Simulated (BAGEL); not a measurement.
**PBE0/def2-SVP (density fitting with qzvpp-jkfit) run of C3H6O (SMILES CC1CO1)**

Aim: the energy change on altering one bond length of C3H6O at PBE0/def2-SVP (density fitting with qzvpp-jkfit), from 2 runs. 

The results are computed with BAGEL 1.2.2.

2 further runs of the same task are left out: 1 that didn't finish, 1 set aside as unsound or not needed. Runs told in other sessions of the task aren't counted.

**Measured values to compare with.**

NIST CCCBDB quotes, for the gas: dipole moment 2.01 D.

How close the calculation comes is told below.

## 1. The structure to begin with

C3H6O: 10 atoms, total charge 0, spin state singlet. SMILES: `CC1CO1`. The shape is that of a PBE0-D4/def2-TZVP optimisation.

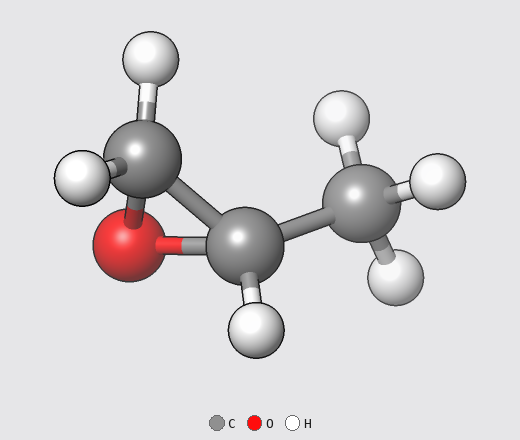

The structure, seen from a chosen angle (carbon grey, oxygen red, hydrogen white).

## 2. The energy at PBE0/def2-SVP (density fitting with qzvpp-jkfit)

job.json reads:

```json
{ "bagel" : [

{
  "title" : "molecule",
  "basis" : "svp",
  "df_basis" : "qzvpp-jkfit",
  "angstrom" : true,
  "geometry" : [
    { "atom" : "C", "xyz" : [    0.210800,    0.403200,   -1.162600 ] },
    { "atom" : "C", "xyz" : [    0.448800,   -0.233800,    0.169000 ] },
    { "atom" : "C", "xyz" : [   -0.546800,   -0.202400,    1.234900 ] },
    { "atom" : "O", "xyz" : [   -0.330600,   -1.380700,    0.475800 ] },
    { "atom" : "H", "xyz" : [   -0.858600,    0.462700,   -1.372600 ] },
    { "atom" : "H", "xyz" : [    0.629100,    1.412900,   -1.185300 ] },
    { "atom" : "H", "xyz" : [    0.685000,   -0.176600,   -1.958300 ] },
    { "atom" : "H", "xyz" : [    1.492600,   -0.328400,    0.468200 ] },
    { "atom" : "H", "xyz" : [   -1.496300,    0.297800,    1.056000 ] },
    { "atom" : "H", "xyz" : [   -0.234000,   -0.254600,    2.274900 ] }
  ]
},
{
  "title" : "ks",
  "xc_func" : "pbe0",
  "charge" : 0
},
{
  "title" : "print",
  "file" : "orbitals.molden",
  "orbitals" : true
}

]}
```

Started as:

```
BAGEL_NUM_THREADS=1 BAGEL job.json > job.out
```

Log:

```text
* using 1 threads per process

  ===============================================================
  ===============================================================

  *** Geometry ***

  { "atom" : "C", "xyz" : [      0.398354,      0.761938,     -2.196996 ] },
  { "atom" : "C", "xyz" : [      0.848109,     -0.441818,      0.319364 ] },
  { "atom" : "C", "xyz" : [     -1.033302,     -0.382481,      2.333623 ] },
  { "atom" : "O", "xyz" : [     -0.624743,     -2.609145,      0.899132 ] },
  { "atom" : "H", "xyz" : [     -1.622519,      0.874376,     -2.593838 ] },
  { "atom" : "H", "xyz" : [      1.188827,      2.669994,     -2.239892 ] },
  { "atom" : "H", "xyz" : [      1.294462,     -0.333726,     -3.700651 ] },
  { "atom" : "H", "xyz" : [      2.820605,     -0.620586,      0.884770 ] },
  { "atom" : "H", "xyz" : [     -2.827597,      0.562760,      1.995551 ] },
  { "atom" : "H", "xyz" : [     -0.442196,     -0.481124,      4.298938 ] },

  Number of auxiliary basis functions:      410

  Since a DF basis is specified, we compute 2- and 3-index integrals:
    o Being stored without compression. Storage requirement is 0.024 GB

  Number of basis functions:       86
  Number of electrons      :       32

    * METHOD: MOLECULE                             0.33

  *** Kohn-Sham DFT ***

    * Removing 19971 points whose weight is below 1.00e-10
    * Grid points: 129089

  === Nuclear Repulsion ===
   125.3914820886

       - DIIS with orbital gradients will be used.

  === KS iteration (pbe0 / svp) ===
      0       -157.18961499          0.14710878           1.06
      1       -128.21063112          0.17672200           0.56
      2       -151.55540483          0.17524334           0.62
      3       -181.92727009          0.09580938           0.72
      4       -191.48808732          0.05210339           0.64
      5       -192.58988361          0.01663906           0.64
      6       -192.68423914          0.01165627           0.65
      7       -192.72026203          0.00694892           0.64
      8       -192.73954435          0.00278848           0.65
      9       -192.74252842          0.00084586           0.64
     10       -192.74280860          0.00025636           0.47
     11       -192.74283375          0.00005403           0.47
     12       -192.74283509          0.00001454           0.47
     13       -192.74283514          0.00001099           0.50
     14       -192.74283519          0.00000059           0.47
     15       -192.74283519          0.00000011           0.48
     16       -192.74283519          0.00000007           0.48
     17       -192.74283519          0.00000002           0.48
     18       -192.74283519          0.00000001           0.48
     19       -192.74283519          0.00000000           0.49
    * SCF iteration converged.

    * Permanent dipole moment:
           (   -0.190439,    -0.750095,    -0.036380) a.u.

    * METHOD: KS                                  12.87

    * METHOD: PRINT                                0.02

  ===============================================================
```

It took 14 s on 1 thread of Intel Xeon Platinum 8259CL at 2.50GHz (Skylake/Cascade Lake), shared host; peak memory 0.5 GiB.

## 3. The distorted shape

input.json reads:

```json
{ "bagel" : [

{
  "title" : "molecule",
  "basis" : "svp",
  "df_basis" : "qzvpp-jkfit",
  "angstrom" : true,
  "geometry" : [
    { "atom" : "C", "xyz" : [      -0.624233,       0.478879,      -1.401958 ] },
    { "atom" : "C", "xyz" : [      -0.386233,      -0.158121,      -0.070358 ] },
    { "atom" : "C", "xyz" : [      -1.381833,      -0.126721,       0.995542 ] },
    { "atom" : "O", "xyz" : [      -1.165633,      -1.305021,       0.236442 ] },
    { "atom" : "H", "xyz" : [      -1.693633,       0.538379,      -1.611958 ] },
    { "atom" : "H", "xyz" : [      -0.205933,       1.488579,      -1.424658 ] },
    { "atom" : "H", "xyz" : [      -0.150033,      -0.100921,      -2.197658 ] },
    { "atom" : "H", "xyz" : [       1.492600,      -0.328400,       0.468200 ] },
    { "atom" : "H", "xyz" : [      -2.331333,       0.373479,       0.816642 ] },
    { "atom" : "H", "xyz" : [      -1.069033,      -0.178921,       2.035542 ] }
  ]
},

{
  "title" : "ks",
  "xc_func" : "pbe0"
},

{
  "title" : "print",
  "file" : "orbitals.molden",
  "orbitals" : true
}

]}
```

Started as:

```
BAGEL_NUM_THREADS=1 BAGEL input.json > input.out
```

Log:

```text
* using 1 threads per process

  ===============================================================
  ===============================================================

  *** Geometry ***

  { "atom" : "C", "xyz" : [     -1.179629,      0.904950,     -2.649317 ] },
  { "atom" : "C", "xyz" : [     -0.729875,     -0.298805,     -0.132957 ] },
  { "atom" : "C", "xyz" : [     -2.611286,     -0.239468,      1.881302 ] },
  { "atom" : "O", "xyz" : [     -2.202727,     -2.466132,      0.446811 ] },
  { "atom" : "H", "xyz" : [     -3.200503,      1.017389,     -3.046159 ] },
  { "atom" : "H", "xyz" : [     -0.389157,      2.813007,     -2.692213 ] },
  { "atom" : "H", "xyz" : [     -0.283521,     -0.190713,     -4.152972 ] },
  { "atom" : "H", "xyz" : [      2.820605,     -0.620586,      0.884770 ] },
  { "atom" : "H", "xyz" : [     -4.405581,      0.705773,      1.543230 ] },
  { "atom" : "H", "xyz" : [     -2.020180,     -0.338112,      3.846617 ] },

  Number of auxiliary basis functions:      410

  Since a DF basis is specified, we compute 2- and 3-index integrals:
    o Being stored without compression. Storage requirement is 0.024 GB

  Number of basis functions:       86
  Number of electrons      :       32

    * METHOD: MOLECULE                             0.35

  *** Kohn-Sham DFT ***

    * Removing 19063 points whose weight is below 1.00e-10
    * Grid points: 129997

  === Nuclear Repulsion ===
   122.6599001131

       - DIIS with orbital gradients will be used.

  === KS iteration (pbe0 / svp) ===
      0       -156.73435488          0.14502964           0.85
      1       -135.51635118          0.16316268           0.50
      2       -150.54128929          0.17141578           0.60
      3       -181.87746681          0.09466052           0.51
      4       -190.93302541          0.05659294           0.50
      5       -192.47650030          0.01626208           0.47
      6       -192.55981198          0.01029542           0.48
      7       -192.61636839          0.00299605           0.47
      8       -192.62038450          0.00076497           0.49
      9       -192.62059561          0.00034626           0.49
     10       -192.62062437          0.00020224           0.49
     11       -192.62064893          0.00001524           0.47
     12       -192.62064905          0.00000719           0.47
     13       -192.62064907          0.00000246           0.47
     14       -192.62064907          0.00000087           0.48
     15       -192.62064907          0.00000108           0.49
     16       -192.62064907          0.00000030           0.47
     17       -192.62064907          0.00000008           0.46
     18       -192.62064907          0.00000001           0.47
     19       -192.62064907          0.00000001           0.46
    * SCF iteration converged.

    * Permanent dipole moment:
           (    0.374069,    -0.750146,     0.108102) a.u.

    * METHOD: KS                                  11.34

    * METHOD: PRINT                                0.02

  ===============================================================
```

Wall time 12 s (1 thread of Intel Xeon Platinum 8259CL at 2.50GHz (Skylake/Cascade Lake), shared host); peak memory 0.5 GiB.

## 4. Summary of results

Level: PBE0/def2-SVP (density fitting with qzvpp-jkfit).

```
                                                         quantity          value
                                        first shape: total energy  -192.74284 Eh
                                       first shape: dipole moment         1.97 D
                                         first shape: HOMO energy       -7.61 eV
                                         first shape: LUMO energy        2.21 eV
                                       first shape: HOMO–LUMO gap        9.81 eV
                                    distorted shape: total energy  -192.62065 Eh
                                   distorted shape: dipole moment         2.15 D
                                     distorted shape: HOMO energy       -7.29 eV
                                     distorted shape: LUMO energy       -1.53 eV
                                   distorted shape: HOMO–LUMO gap        5.76 eV
energy change with the C2–H8 bond stretched from 1.090 to 1.962 Å       3.325 eV
```

What this shows: With the C2–H8 bond stretched from 1.090 to 1.962 Å the energy rises by 3.32 eV (321 kJ/mol). The first shape isn't relaxed at this level, so the change isn't measured from a minimum. A restricted reference can't describe the breaking bond well at this length. The measured dipole moment is 2.01 D (NIST CCCBDB); the computed value is 0.04 D (2.0 %) too low.
